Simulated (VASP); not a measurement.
# Zr₂Ni seen along its three axes

Zr₂Ni, tetragonal, space group I4/mcm (No. 140), a = 6.378 Å and c = 5.073 Å. This is the relaxed structure, by LDA in VASP.

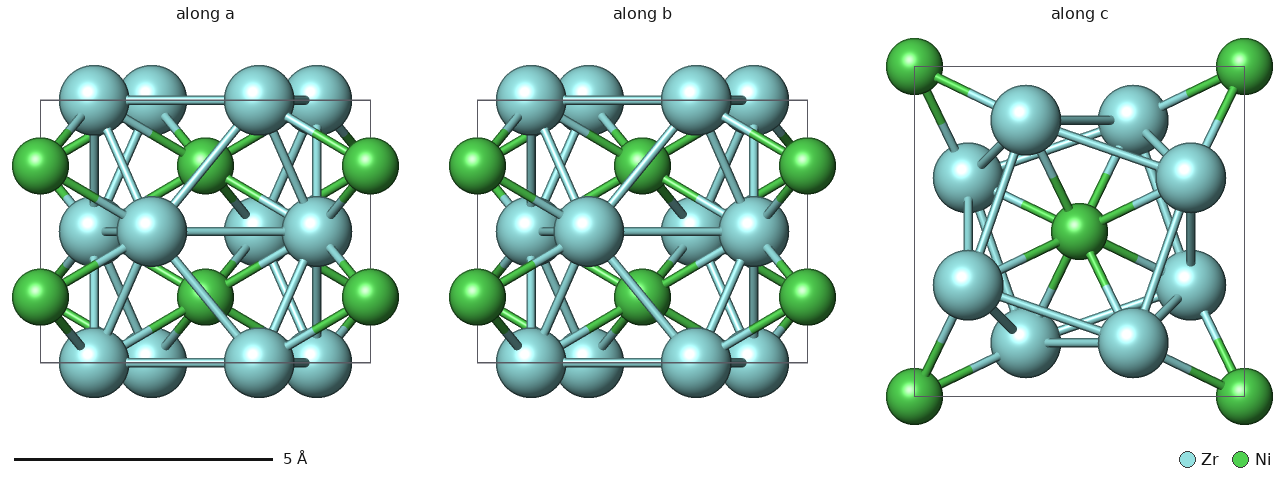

Down c the outline of the cell is a square, 6.38 Å on a side. The other two views show the cell's height c = 5.07 Å.

Atoms that lie behind one another merge in such a view: the 22 balls drawn show at 18 places down a, 18 places down b and 13 places down c.

The relaxed cell's volume is 6.9 % smaller than the measured one.

Measured cost: 17 min on 2 MPI ranks of Intel Xeon 6975P-C (Granite Rapids), shared host (VASP, cell relaxation, LDA, spin-polarised, Zr2Ni, 6 atoms, k-mesh 7×7×7, cutoff 520 eV).
